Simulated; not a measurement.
# SiB3: a trial structure relaxed, part 2 of 3

Aim: relax a trial structure of SiB3 and see where it ends.

DFT PBE, scalar-relativistic, plane waves, PAW. The steps go on from the part before.

## (3) A loose first relaxation

File input.yaml:

```yaml
crystal:
  lattice:
    - [3.50080425, 0.0, 0.0]
    - [0.0, 3.50080425, 0.0]
    - [0.0, 0.0, 3.28726544]
  atoms:
    - { symbol: Si, position: [0.5, 0.5, 0.5] }
    - { symbol: B, position: [0.0, 0.5, 0.0] }
    - { symbol: B, position: [0.5, 0.0, 0.0] }
    - { symbol: B, position: [0.0, 0.0, 0.5] }
basis:
  ecutwfc: 420
kpoints:
  mp_grid: { grid: [6, 6, 6] }
hamiltonian:
  xc: pbe
scf:
  occupations: { method: gaussian, width: 0.1 }
  lower_state_search: "off"
output:
  forces: true
  stress: true
  eigenvalues: true
relax:
  adjacent_minimum: "off"
  f_tol: 0.04
  max_steps: 70
  cell: { stress_tol: 0.4 }
```

Run with:

```
$ dft run input.yaml --threads 1 --pin off --max-ram 2048MiB --backend cpu --events-out ev --progress --plain --runs-dir out
```

The program printed:

```text
Warning: RAYON_NUM_THREADS=1 ignored (pool sized by the plan → 1); use --threads N
Engine: dft, aarch64-unknown-linux-gnu
Pseudopotentials: kind: paw
Pseudopotential: Si, paw, valence charge 4, recommended cutoff 420 eV (normal), Si.paw
Pseudopotential: B, paw, valence charge 3, recommended cutoff 420 eV (normal), B.paw
Functional definition: PBE
  parameter kappa = 0.804
  parameter beta = 0.06672455060314922
  exchange = pbe_x(kappa = kappa, mu = beta*pi^2/3)
  correlation = pbe_c(beta = beta)
Crystal: 4 atoms, lattice volume = 40.288 Å³
Basis set: ecut = 420 eV, 783 PW (Γ), exchange–correlation on 48×48×48 points (8 copies of the dense FFT grid, shifted against one another)
Bands: 11, of which v1, the nominal top of the filled ones, is band 7 counted from 1 (6 counted from 0)
Symmetry: 16 space group operations
Space group: P4/mmm (ITA 123), of the structure as read, at distance tolerance 3.4e-5 Å
k-points: 40 of 216
Non-local potential: Si, projectors of the file, l = 0: 2, l = 1: 2, l = 2: 2
Non-local potential: B, projectors of the file, l = 0: 2, l = 1: 2, l = 2: 1
PAW form: soft (Blöchl's): semilocal exchange-correlation on the pseudo side does not see the compensation charge
PAW one-centre angular grid: Si, 110 points (default); XC on 64 Gauss nodes
PAW one-centre angular grid: B, 110 points (default); XC on 64 Gauss nodes
Initial density: superposition of atomic densities (neutral atoms: chi_scale 0, normalization atom), corrected by the library's trained network
Initial wavefunctions: pseudopotential atomic-orbital guess
Functional: x = pbe(κ = 0.804, μ = 0.2195149727645171), c = pbe(β = 0.06672455060314922)
SCF iter   1: F=—  HF=-1096.949576 eV  |F-HF|=—  |Δ(HF+E_count)|=         —  Δρ=3.38e-3  dr2=3.18e-3  ethr=1.77e-3  ⟨swp⟩=5.2  Hψ=2748  notcnv=0
preconditioner: auto → none  [metal: Δε(μ)=0.017 eV  Ē_g=8.740 eV  σ=0.100 eV  W_gap=0.09  n_scr=6 (ndim 8)  ℏωp=21.1 eV  f_vac=0.000  D(μ)=1.94/eV (n_scr^D=18)  sad-step TF]
SCF iter   2: F=—  HF=-1096.949689 eV  |F-HF|=—  |Δ(HF+E_count)|=   1.13e-4  Δρ=1.93e-3  dr2=1.09e-3  ethr=2.45e-5  ⟨swp⟩=1.3  Hψ=786  notcnv=0
SCF iter   3: F=—  HF=-1096.949630 eV  |F-HF|=—  |Δ(HF+E_count)|=   5.89e-5  Δρ=9.49e-5  dr2=6.28e-6  ethr=8.40e-6  ⟨swp⟩=2.5  Hψ=678  notcnv=0
SCF iter   4: F=—  HF=-1096.949642 eV  |F-HF|=—  |Δ(HF+E_count)|=   1.18e-5  Δρ=2.39e-5  dr2=2.14e-7  ethr=4.83e-8  ⟨swp⟩=2.3  Hψ=687  notcnv=0
iter 5 did not close the SCF: its close was put off for the readings that it lacked (scf_convergence_deferred on its scf_iter line)
SCF iter   5: F=-1096.949642 eV  HF=-1096.949642 eV  |F-HF|=8.61e-10  |Δ(HF+E_count)|=   1.96e-8  Δρ=4.94e-6  dr2=5.48e-9  ethr=1.65e-9  ⟨swp⟩=2.4  Hψ=685  notcnv=0
SCF iter   6: F=-1096.949642 eV  HF=-1096.949642 eV  |F-HF|=2.26e-10  |Δ(HF+E_count)|=   2.11e-9  Δρ=8.00e-7  dr2=4.01e-10  ethr=4.22e-11  ⟨swp⟩=2.0  Hψ=1500  notcnv=0
the search or the solves at the SCF's close seem to have found levels that the self-consistency loop had missed (the run counts 1). By its estimate they hold under 1e-12 electrons; where the run keeps them, the occupations were computed again with them
SCF 1 converged in 6 iterations: F = -1096.949642 eV  dr2 = 4.01e-10
relax step   1: F+E_penalty+E_count = -1096.94964160 eV  Δ(F+E_penalty+E_count) = +0.000e0 eV  max|allowed force component| = 7.987e-30 eV/Å  Δτ_max = 0.0000 Å  P = -27.508 GPa  Ω = 40.288 Å³  (6 SCF iters, dr2 threshold 1.00e-7 eV, accepted)
Crystal: 4 atoms, lattice volume = 35.215 Å³
Basis set: ecut = 420 eV, 715 PW (Γ), exchange–correlation on 48×48×48 points (8 copies of the dense FFT grid, shifted against one another)
Initial density: handed on by an earlier stage of this run
Initial wavefunctions: those handed on with the density
iter 1 solved again at ethr=1.27e-4 eV; its pass at ethr=3.10e-3 eV (dr2=1.65e-2 eV) is discarded
SCF iter   1: F=—  HF=-1097.731350 eV  |F-HF|=—  |Δ(HF+E_count)|=         —  Δρ=6.61e-3  dr2=1.64e-2  ethr=1.27e-4  ⟨swp⟩=1.0  Hψ=3427  notcnv=0
preconditioner: auto → none  [insulator: Δε(μ)=0.156 eV  Ē_g=9.695 eV  σ=0.100 eV  W_gap=0.52  n_scr=6 (ndim 8)  ℏωp=22.6 eV  f_vac=0.000  D(μ)=0.60/eV (n_scr^D=0)  ε∞_Penn≈6.4]
SCF iter   2: F=—  HF=-1097.724819 eV  |F-HF|=—  |Δ(HF+E_count)|=   6.53e-3  Δρ=2.33e-3  dr2=1.77e-3  ethr=1.26e-4  ⟨swp⟩=2.4  Hψ=687  notcnv=0
SCF iter   3: F=—  HF=-1097.724056 eV  |F-HF|=—  |Δ(HF+E_count)|=   7.64e-4  Δρ=9.20e-4  dr2=3.72e-4  ethr=1.36e-5  ⟨swp⟩=2.4  Hψ=674  notcnv=0
SCF iter   4: F=—  HF=-1097.723942 eV  |F-HF|=—  |Δ(HF+E_count)|=   1.13e-4  Δρ=2.18e-4  dr2=1.88e-5  ethr=2.86e-6  ⟨swp⟩=2.3  Hψ=666  notcnv=0
SCF iter   5: F=—  HF=-1097.723936 eV  |F-HF|=—  |Δ(HF+E_count)|=   5.70e-6  Δρ=7.10e-5  dr2=1.28e-6  ethr=1.45e-7  ⟨swp⟩=2.4  Hψ=690  notcnv=0
SCF iter   6: F=-1097.723936 eV  HF=-1097.723936 eV  |F-HF|=4.67e-10  |Δ(HF+E_count)|=   3.42e-7  Δρ=7.57e-6  dr2=1.11e-8  ethr=3.08e-9  ⟨swp⟩=5.0  Hψ=2237  notcnv=0
SCF 2 converged in 6 iterations: F = -1097.723936 eV  dr2 = 1.11e-8
relax step   2: F+E_penalty+E_count = -1097.72393611 eV  Δ(F+E_penalty+E_count) = -7.743e-1 eV  max|allowed force component| = 1.139e-29 eV/Å  Δτ_max = 0.0000 Å  P = -18.539 GPa  Ω = 35.215 Å³  energy of the carried Pulay correction = +4.813e-3 eV  (6 SCF iters, dr2 threshold 4.00e-7 eV, accepted)
Crystal: 4 atoms, lattice volume = 30.707 Å³
Basis set: ecut = 420 eV, 601 PW (Γ), exchange–correlation on 48×48×48 points (8 copies of the dense FFT grid, shifted against one another)
iter 1 solved again at ethr=1.40e-4 eV; its pass at ethr=3.10e-3 eV (dr2=1.82e-2 eV) is discarded
SCF iter   1: F=—  HF=-1098.014576 eV  |F-HF|=—  |Δ(HF+E_count)|=         —  Δρ=8.17e-3  dr2=1.82e-2  ethr=1.40e-4  ⟨swp⟩=1.0  Hψ=3444  notcnv=0
preconditioner: auto → none  [metal: Δε(μ)=0.093 eV  Ē_g=10.801 eV  σ=0.100 eV  W_gap=0.47  n_scr=6 (ndim 8)  ℏωp=24.2 eV  f_vac=0.000  D(μ)=1.02/eV (n_scr^D=6)]
SCF iter   2: F=—  HF=-1098.006465 eV  |F-HF|=—  |Δ(HF+E_count)|=   8.11e-3  Δρ=3.06e-3  dr2=2.16e-3  ethr=1.40e-4  ⟨swp⟩=2.1  Hψ=695  notcnv=0
SCF iter   3: F=—  HF=-1098.005267 eV  |F-HF|=—  |Δ(HF+E_count)|=   1.20e-3  Δρ=7.50e-4  dr2=2.06e-4  ethr=1.66e-5  ⟨swp⟩=2.4  Hψ=696  notcnv=0
SCF iter   4: F=—  HF=-1098.005209 eV  |F-HF|=—  |Δ(HF+E_count)|=   5.83e-5  Δρ=1.75e-4  dr2=9.31e-6  ethr=1.58e-6  ⟨swp⟩=2.2  Hψ=659  notcnv=0
SCF iter   5: F=—  HF=-1098.005206 eV  |F-HF|=—  |Δ(HF+E_count)|=   2.70e-6  Δρ=6.00e-5  dr2=1.36e-6  ethr=7.16e-8  ⟨swp⟩=2.1  Hψ=671  notcnv=0
SCF iter   6: F=-1098.005206 eV  HF=-1098.005206 eV  |F-HF|=1.15e-9  |Δ(HF+E_count)|=   4.00e-7  Δρ=5.52e-6  dr2=3.26e-9  ethr=3.08e-9  ⟨swp⟩=5.0  Hψ=2225  notcnv=0
SCF 3 converged in 6 iterations: F = -1098.005206 eV  dr2 = 3.26e-9
relax step   3: F+E_penalty+E_count = -1098.00520601 eV  Δ(F+E_penalty+E_count) = -2.813e-1 eV  max|allowed force component| = 6.163e-31 eV/Å  Δτ_max = 0.0000 Å  P = +1.296 GPa  Ω = 30.707 Å³  energy of the carried Pulay correction = +9.671e-3 eV  (6 SCF iters, dr2 threshold 4.00e-7 eV, accepted)
Crystal: 4 atoms, lattice volume = 30.682 Å³
Basis set: ecut = 420 eV, 603 PW (Γ), exchange–correlation on 48×48×48 points (8 copies of the dense FFT grid, shifted against one another)
iter 1 solved again at ethr=2.89e-5 eV; its pass at ethr=3.10e-3 eV (dr2=3.76e-3 eV) is discarded
SCF iter   1: F=—  HF=-1098.017816 eV  |F-HF|=—  |Δ(HF+E_count)|=         —  Δρ=3.95e-3  dr2=3.85e-3  ethr=2.89e-5  ⟨swp⟩=1.0  Hψ=3377  notcnv=0
preconditioner: auto → none  [metal: Δε(μ)=0.018 eV  Ē_g=10.852 eV  σ=0.100 eV  W_gap=0.10  n_scr=6 (ndim 8)  ℏωp=24.2 eV  f_vac=0.000  D(μ)=2.20/eV (n_scr^D=26)]
SCF iter   2: F=—  HF=-1098.017050 eV  |F-HF|=—  |Δ(HF+E_count)|=   7.66e-4  Δρ=1.66e-3  dr2=5.08e-4  ethr=2.89e-5  ⟨swp⟩=1.4  Hψ=495  notcnv=0
SCF iter   3: F=—  HF=-1098.016964 eV  |F-HF|=—  |Δ(HF+E_count)|=   8.55e-5  Δρ=1.85e-4  dr2=4.74e-6  ethr=3.91e-6  ⟨swp⟩=1.4  Hψ=505  notcnv=0
SCF iter   4: F=—  HF=-1098.016987 eV  |F-HF|=—  |Δ(HF+E_count)|=   2.23e-5  Δρ=1.69e-5  dr2=7.09e-8  ethr=3.64e-8  ⟨swp⟩=1.8  Hψ=555  notcnv=0
iter 5 did not close the SCF: its close was put off for the readings that it lacked (scf_convergence_deferred on its scf_iter line)
SCF iter   5: F=-1098.016987 eV  HF=-1098.016987 eV  |F-HF|=1.03e-10  |Δ(HF+E_count)|=   5.48e-9  Δρ=3.79e-6  dr2=2.15e-9  ethr=5.45e-10  ⟨swp⟩=2.4  Hψ=686  notcnv=0
SCF iter   6: F=-1098.016987 eV  HF=-1098.016987 eV  |F-HF|=1.14e-11  |Δ(HF+E_count)|=  5.68e-10  Δρ=4.79e-7  dr2=4.62e-11  ethr=1.65e-11  ⟨swp⟩=1.1  Hψ=1284  notcnv=0
SCF 4 converged in 6 iterations: F = -1098.016987 eV  dr2 = 4.62e-11
relax step   4: F+E_penalty+E_count = -1098.01698650 eV  Δ(F+E_penalty+E_count) = -1.178e-2 eV  max|allowed force component| = 3.205e-31 eV/Å  Δτ_max = 0.0000 Å  P = -0.559 GPa  Ω = 30.682 Å³  energy of the carried Pulay correction = +9.653e-3 eV  (6 SCF iters, dr2 threshold 4.00e-7 eV, accepted)
Crystal: 4 atoms, lattice volume = 30.372 Å³
Basis set: ecut = 420 eV, 611 PW (Γ), exchange–correlation on 48×48×48 points (8 copies of the dense FFT grid, shifted against one another)
iter 1 solved again at ethr=1.63e-5 eV; its pass at ethr=3.10e-3 eV (dr2=2.12e-3 eV) is discarded
SCF iter   1: F=—  HF=-1098.026233 eV  |F-HF|=—  |Δ(HF+E_count)|=         —  Δρ=2.71e-3  dr2=2.18e-3  ethr=1.63e-5  ⟨swp⟩=1.6  Hψ=3166  notcnv=0
preconditioner: auto → none  [metal: Δε(μ)=0.101 eV  Ē_g=10.974 eV  σ=0.100 eV  W_gap=0.44  n_scr=6 (ndim 8)  ℏωp=24.3 eV  f_vac=0.000  D(μ)=1.80/eV (n_scr^D=18)]
SCF iter   2: F=—  HF=-1098.025731 eV  |F-HF|=—  |Δ(HF+E_count)|=   5.02e-4  Δρ=1.07e-3  dr2=2.59e-4  ethr=1.63e-5  ⟨swp⟩=1.6  Hψ=521  notcnv=0
SCF iter   3: F=—  HF=-1098.025698 eV  |F-HF|=—  |Δ(HF+E_count)|=   3.31e-5  Δρ=1.20e-4  dr2=1.96e-6  ethr=1.99e-6  ⟨swp⟩=1.9  Hψ=560  notcnv=0
iter 4 did not close the SCF: its close was put off for the readings that it lacked (scf_convergence_deferred on its scf_iter line)
SCF iter   4: F=-1098.025698 eV  HF=-1098.025698 eV  |F-HF|=2.01e-8  |Δ(HF+E_count)|=   8.91e-9  Δρ=1.27e-5  dr2=4.30e-8  ethr=1.51e-8  ⟨swp⟩=1.9  Hψ=554  notcnv=0
iter 5 did not close the SCF: its close was put off for the readings that it lacked (scf_convergence_deferred on its scf_iter line)
SCF iter   5: F=-1098.025698 eV  HF=-1098.025698 eV  |F-HF|=1.05e-10  |Δ(HF+E_count)|=   5.47e-9  Δρ=2.54e-6  dr2=1.02e-9  ethr=3.31e-10  ⟨swp⟩=2.3  Hψ=697  notcnv=0
SCF iter   6: F=-1098.025698 eV  HF=-1098.025698 eV  |F-HF|=9.09e-13  |Δ(HF+E_count)|=  1.39e-10  Δρ=4.55e-7  dr2=2.59e-11  ethr=7.86e-12  ⟨swp⟩=1.1  Hψ=1301  notcnv=0
SCF 5 converged in 6 iterations: F = -1098.025698 eV  dr2 = 2.59e-11
relax step   5: F+E_penalty+E_count = -1098.02569770 eV  Δ(F+E_penalty+E_count) = -8.711e-3 eV  max|allowed force component| = 3.698e-31 eV/Å  Δτ_max = 0.0000 Å  P = +0.925 GPa  Ω = 30.372 Å³  energy of the carried Pulay correction = +9.985e-3 eV  (6 SCF iters, dr2 threshold 4.00e-7 eV, accepted)
Crystal: 4 atoms, lattice volume = 30.146 Å³
Basis set: ecut = 420 eV, 619 PW (Γ), exchange–correlation on 48×48×48 points (8 copies of the dense FFT grid, shifted against one another)
iter 1 solved again at ethr=4.85e-5 eV; its pass at ethr=3.10e-3 eV (dr2=6.31e-3 eV) is discarded
SCF iter   1: F=—  HF=-1098.045153 eV  |F-HF|=—  |Δ(HF+E_count)|=         —  Δρ=3.70e-3  dr2=6.50e-3  ethr=4.85e-5  ⟨swp⟩=1.0  Hψ=3349  notcnv=0
preconditioner: auto → none  [insulator: Δε(μ)=0.239 eV  Ē_g=11.042 eV  σ=0.100 eV  W_gap=0.86  n_scr=6 (ndim 8)  ℏωp=24.4 eV  f_vac=0.000  D(μ)=0.63/eV (n_scr^D=0)  ε∞_Penn≈5.9]
SCF iter   2: F=—  HF=-1098.043382 eV  |F-HF|=—  |Δ(HF+E_count)|=   1.77e-3  Δρ=1.34e-3  dr2=6.91e-4  ethr=4.85e-5  ⟨swp⟩=2.1  Hψ=655  notcnv=0
SCF iter   3: F=—  HF=-1098.043197 eV  |F-HF|=—  |Δ(HF+E_count)|=   1.85e-4  Δρ=5.76e-4  dr2=4.30e-5  ethr=5.31e-6  ⟨swp⟩=2.4  Hψ=643  notcnv=0
SCF iter   4: F=—  HF=-1098.043223 eV  |F-HF|=—  |Δ(HF+E_count)|=   2.61e-5  Δρ=9.64e-5  dr2=2.18e-6  ethr=3.31e-7  ⟨swp⟩=1.1  Hψ=472  notcnv=0
SCF iter   5: F=-1098.043223 eV  HF=-1098.043223 eV  |F-HF|=3.83e-9  |Δ(HF+E_count)|=   3.78e-7  Δρ=1.66e-5  dr2=3.49e-8  ethr=3.08e-9  ⟨swp⟩=5.1  Hψ=2218  notcnv=0
SCF 6 converged in 5 iterations: F = -1098.043223 eV  dr2 = 3.49e-8
relax step   6: F+E_penalty+E_count = -1098.04322267 eV  Δ(F+E_penalty+E_count) = -1.752e-2 eV  max|allowed force component| = 7.642e-31 eV/Å  Δτ_max = 0.0000 Å  P = +2.972 GPa  Ω = 30.146 Å³  energy of the carried Pulay correction = +1.020e-2 eV  (5 SCF iters, dr2 threshold 4.00e-7 eV, accepted)
Crystal: 4 atoms, lattice volume = 30.614 Å³
iter 1 solved again at ethr=2.17e-6 eV; its pass at ethr=3.10e-3 eV (dr2=2.82e-4 eV) is discarded
SCF iter   1: F=—  HF=-1098.046668 eV  |F-HF|=—  |Δ(HF+E_count)|=         —  Δρ=1.03e-3  dr2=2.93e-4  ethr=2.17e-6  ⟨swp⟩=2.5  Hψ=3161  notcnv=0
preconditioner: auto → none  [insulator: Δε(μ)=0.246 eV  Ē_g=10.907 eV  σ=0.100 eV  W_gap=0.88  n_scr=6 (ndim 8)  ℏωp=24.2 eV  f_vac=0.000  D(μ)=0.67/eV (n_scr^D=0)  ε∞_Penn≈5.9]
SCF iter   2: F=—  HF=-1098.046571 eV  |F-HF|=—  |Δ(HF+E_count)|=   9.70e-5  Δρ=3.92e-4  dr2=3.79e-5  ethr=2.17e-6  ⟨swp⟩=2.2  Hψ=691  notcnv=0
SCF iter   3: F=—  HF=-1098.046554 eV  |F-HF|=—  |Δ(HF+E_count)|=   1.77e-5  Δρ=1.37e-4  dr2=8.88e-6  ethr=2.92e-7  ⟨swp⟩=2.5  Hψ=693  notcnv=0
SCF iter   4: F=-1098.046551 eV  HF=-1098.046551 eV  |F-HF|=1.14e-7  |Δ(HF+E_count)|=   2.92e-6  Δρ=2.75e-5  dr2=1.76e-7  ethr=3.08e-9  ⟨swp⟩=3.5  Hψ=2053  notcnv=0
SCF 7 converged in 4 iterations: F = -1098.046551 eV  dr2 = 1.76e-7
relax step   7: F+E_penalty+E_count = -1098.04655054 eV  Δ(F+E_penalty+E_count) = -3.328e-3 eV  max|allowed force component| = 1.479e-31 eV/Å  Δτ_max = 0.0000 Å  P = -0.321 GPa  Ω = 30.614 Å³  energy of the carried Pulay correction = +9.664e-3 eV  (4 SCF iters, dr2 threshold 4.00e-7 eV, accepted)
Crystal: 4 atoms, lattice volume = 30.571 Å³
iter 1 solved again at ethr=7.70e-8 eV; its pass at ethr=3.10e-3 eV (dr2=1.00e-5 eV) is discarded
SCF iter   1: F=—  HF=-1098.046625 eV  |F-HF|=—  |Δ(HF+E_count)|=         —  Δρ=1.57e-4  dr2=1.02e-5  ethr=7.70e-8  ⟨swp⟩=2.1  Hψ=3077  notcnv=0
preconditioner: auto → none  [insulator: Δε(μ)=0.248 eV  Ē_g=10.918 eV  σ=0.100 eV  W_gap=0.89  n_scr=6 (ndim 8)  ℏωp=24.2 eV  f_vac=0.000  D(μ)=0.67/eV (n_scr^D=0)  ε∞_Penn≈5.9]
SCF iter   2: F=—  HF=-1098.046646 eV  |F-HF|=—  |Δ(HF+E_count)|=   2.18e-5  Δρ=5.68e-5  dr2=1.27e-6  ethr=7.70e-8  ⟨swp⟩=2.2  Hψ=649  notcnv=0
SCF iter   3: F=-1098.046646 eV  HF=-1098.046646 eV  |F-HF|=5.79e-8  |Δ(HF+E_count)|=   3.75e-7  Δρ=2.43e-5  dr2=1.23e-7  ethr=3.08e-9  ⟨swp⟩=5.0  Hψ=2181  notcnv=0
SCF 8 converged in 3 iterations: F = -1098.046646 eV  dr2 = 1.23e-7
relax step   8: F+E_penalty+E_count = -1098.04664606 eV  Δ(F+E_penalty+E_count) = -9.552e-5 eV  max|allowed force component| = 2.465e-31 eV/Å  Δτ_max = 0.0000 Å  P = -0.031 GPa  Ω = 30.571 Å³  energy of the carried Pulay correction = +9.712e-3 eV  (3 SCF iters, dr2 threshold 4.00e-7 eV, accepted)
Initial wavefunctions: pseudopotential atomic-orbital guess (no wavefunctions were taken with the density)
iter 1 solved again at ethr=5.89e-8 eV; its pass at ethr=3.10e-3 eV (dr2=7.65e-6 eV) is discarded
SCF iter   1: F=—  HF=-1098.041788 eV  |F-HF|=—  |Δ(HF+E_count)|=         —  Δρ=3.70e-4  dr2=4.22e-6  ethr=5.89e-8  ⟨swp⟩=3.0  Hψ=4151  notcnv=0
SCF iter   2: F=—  HF=-1098.041830 eV  |F-HF|=—  |Δ(HF+E_count)|=   4.18e-5  Δρ=1.89e-4  dr2=1.12e-6  ethr=3.24e-8  ⟨swp⟩=2.0  Hψ=668  notcnv=0
SCF iter   3: F=—  HF=-1098.041836 eV  |F-HF|=—  |Δ(HF+E_count)|=   5.58e-6  Δρ=1.31e-5  dr2=8.64e-8  ethr=8.63e-9  ⟨swp⟩=2.2  Hψ=701  notcnv=0
SCF iter   4: F=-1098.041836 eV  HF=-1098.041836 eV  |F-HF|=1.24e-9  |Δ(HF+E_count)|=   2.44e-8  Δρ=2.70e-6  dr2=2.07e-9  ethr=1.97e-11  ⟨swp⟩=3.2  Hψ=1841  notcnv=0
SCF 9 converged in 4 iterations: F = -1098.041836 eV  dr2 = 2.07e-9
relax step   9: F+E_penalty+E_count = -1098.04183556 eV  Δ(F+E_penalty+E_count) = +4.810e-3 eV  max|allowed force component| = 4.930e-31 eV/Å  Δτ_max = 0.0000 Å  P = -0.192 GPa  Ω = 30.571 Å³  stress off target by 3.56e-1 GPa  SCF on the basis re-selected at this cell (its energy is not comparable with the rows above)  (4 SCF iters)
basis re-selected at this cell: Δ(F+E_penalty+E_count) = +4.810e-3 eV, ΔP = -0.161 GPa vs the last step (what re-selecting the basis moved, of the pressure what is left beyond the Pulay correction that the steps carried, after the strain that the cell walked since its last selection, with what the two solves' SCF thresholds leave and, on support functions, any second-order correction that the steps lacked; it is no measure of the basis error at this ecutwfc). This SCF's stress stands 3.56e-1 GPa from its target on what of the cell is left free (relax.cell.stress_tol is 4.00e-1 GPa) and its largest allowed force component is 4.93e-31 eV/Å (relax.f_tol is 4.00e-2 eV/Å): within both
SCF converged after 4 iterations
Free energy (F): -1098.041836 eV
Harris-Foulkes:  -1098.041836 eV  (|F-HF|=1.24e-9)
Internal energy: -1098.038502 eV  (E = F + TS)
E sigma→0 (E₀):  -1098.040169 eV
Entropy (-TS):   -0.003334 eV (-0.833 meV/atom)
Fermi energy:    13.581358 eV
--- Per-component energies (eV) ---
  E_band       = 81.722633
  E_kinetic    = 187.110219
  E_local      = 4.101724  (includes V_loc(G=0)·N_el)
  E_nonlocal   = 59.428563
  E_hartree    = 2.371128
  E_xc         = -153.437973
  E_vxc        = -163.953669  (∫ρ·V_xc dr)
  E_paw        = -747.679410  (= ΣΔE_a)
  E_vpaw       = -9.706408  (= ΣTr[D̂ρ^β])
  E_aug_tail   = 0.000000  (compensation charges beyond the density's cutoff)
  E_ewald      = -449.932753
  E_smearing   = -0.003334  (= −TS)
  E_closure    = -0.000000  (closes the sum)
  Σ components = -1098.041836   (vs F -1098.041836, Δ=0.00e0)
--- Forces (eV/Å), atoms counted from 1 ---
  atom   1  Si     0.00000000    -0.00000000     0.00000000
  atom   2  B      0.00000000    -0.00000000     0.00000000
  atom   3  B     -0.00000000     0.00000000     0.00000000
  atom   4  B     -0.00000000     0.00000000     0.00000000
  max |Σ_I F_I| component: 3.94e-31 eV/Å
--- Stress (GPa, compression-positive) ---
       -0.109482       0.000000       0.000000
        0.000000      -0.109482       0.000000
        0.000000       0.000000      -0.355567
  P = ⅓ Tr σ = -0.1915 GPa (-1.915 kbar)
--- Band table (eV; the first three rows and the last of 40) ---
  k-point 0: bands = ["-4.1482", "7.0587", "7.0686", "7.0686", "10.8117", "10.8219", "13.0090", "17.5082", "17.5094", "17.5094", "19.7727"]
  k-point 1: bands = ["-3.7811", "4.7281", "7.4524", "7.4524", "11.0171", "12.1461", "14.9287", "16.0303", "16.0303", "16.7693", "18.8742"]
  k-point 2: bands = ["-2.6878", "1.6813", "8.5928", "8.5928", "11.5280", "13.1163", "13.1163", "13.2060", "15.3996", "17.0822", "19.4540"]
  k-point 39: bands = ["4.4479", "4.4479", "4.4486", "5.2582", "6.8462", "6.8469", "6.8469", "7.4126", "23.0721", "23.0721", "23.0815"]
--- Relaxed structure (8 steps of the walk, 8 accepted, 1 SCFs on fresh bases) ---
  F+E_penalty+E_count = -1098.04183556 eV   max|allowed force component| = 4.930e-31 eV/Å   (the final SCF, on the basis selected at the relaxed cell)
  cell:  # Å, volume = 30.5708 Å³
    - [3.126303232681004, -3.9581057440604e-33, 0.0]
    - [-3.933521236333316e-33, 3.126303232681004, 0.0]
    - [0.0, 0.0, 3.127836832835517]
  atoms:
    - { symbol: Si, position: [0.5, 0.5, 0.5] }
    - { symbol: B, position: [2.65264913669353e-36, 0.5, 0.0] }
    - { symbol: B, position: [0.5, 2.203755425982622e-34, 0.0] }
    - { symbol: B, position: [3.579397442677803e-36, -2.202429101414276e-34, 0.5] }
```

Wall time 13 s (1 thread of Arm Neoverse V1, shared host); peak memory 0.3 GiB.

The steps of the relaxation:

| step | E - E(step 1) (eV/cell) | largest force component (eV/Å) | pressure (GPa) | volume (Å³) |
| --- | --- | --- | --- | --- |
| 1 | 0.0000 | 0.0000 | -27.51 | 40.29 |
| 2 | -0.7743 | 0.0000 | -18.54 | 35.22 |
| 3 | -1.0556 | 0.0000 | 1.30 | 30.71 |
| 4 | -1.0673 | 0.0000 | -0.56 | 30.68 |
| 5 | -1.0761 | 0.0000 | 0.92 | 30.37 |
| 6 | -1.0936 | 0.0000 | 2.97 | 30.15 |
| 7 | -1.0969 | 0.0000 | -0.32 | 30.61 |
| 8 | -1.0970 | 0.0000 | -0.03 | 30.57 |
| 9 | -1.0922 | 0.0000 | -0.19 | 30.57 |

Step 1 is the start. Step 9 repeats the geometry before it on a plane-wave basis chosen anew for that cell, so its energy need not be comparable with the rows above.

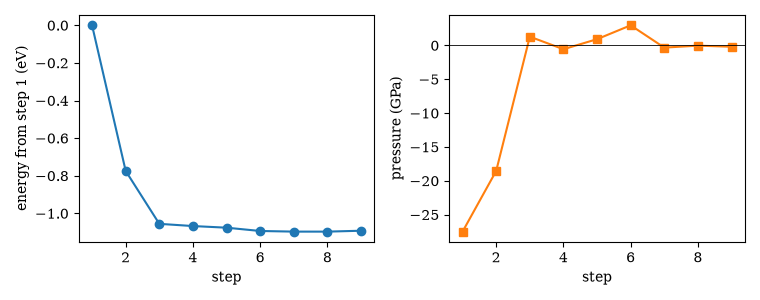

Energy and pressure along the relaxation.

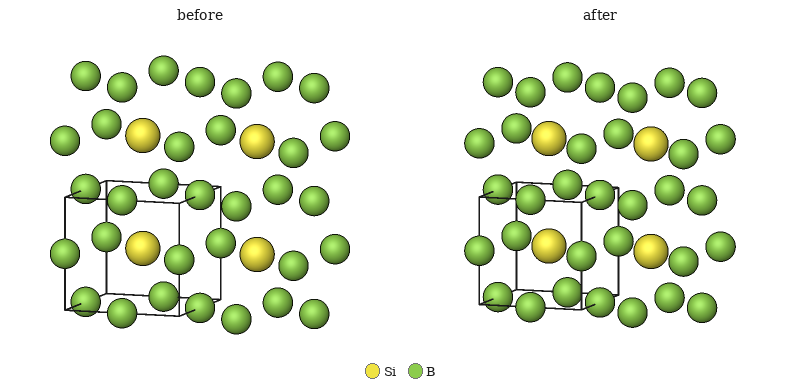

Before and after, at one scale.

|  | before | after | change |
| --- | --- | --- | --- |
| a (Å) | 3.501 | 3.126 | -10.7 % |
| b (Å) | 3.501 | 3.126 | -10.7 % |
| c (Å) | 3.287 | 3.128 | -4.8 % |
| volume (Å³/atom) | 10.07 | 7.64 | -24.1 % |
| shortest distance (Å) | 2.401 | 2.211 | -7.9 % |
| space group (0.01 Å) | P4/mmm | Pm-3m | changed |

The run keeps the 16 symmetry operations of the start, so it could not have lowered the symmetry.

[end of part 2 of 3]
